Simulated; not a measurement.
# How the atoms sit in Os

Osmium (Os), hexagonal, space group P6₃/mmc (No. 194), a = 2.728 Å and c = 4.311 Å. The picture shows the structure after relaxing cell and atoms with PBEsol.

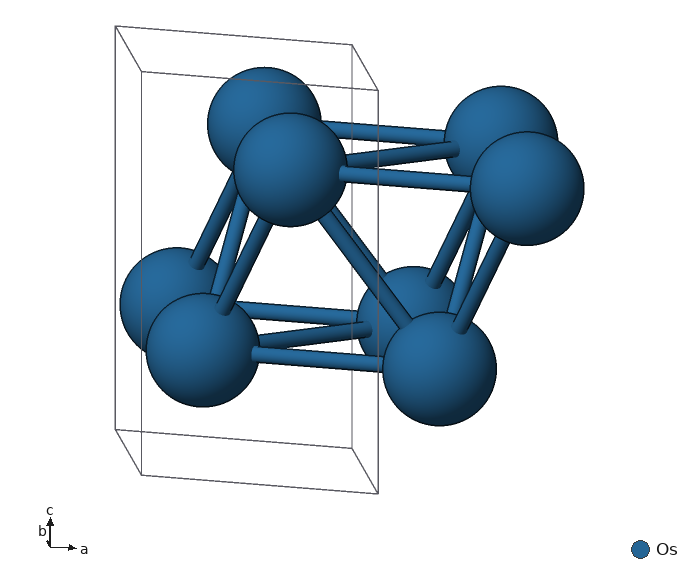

The frame is the conventional cell.

Around each Os lie twelve Os, at the corners of an anticuboctahedron, 2.67–2.73 Å away.

The conventional cell holds 2 formula units in 27.8 Å³, which makes a density of 22.74 g/cm³.

Cost of the run (cell relaxation, PBEsol, Os, 2 atoms, k-mesh 15×15×8, cutoff 420 eV): 3.3 s of wall time on 4 threads of Intel Xeon Platinum 8488C (Sapphire Rapids), shared host.
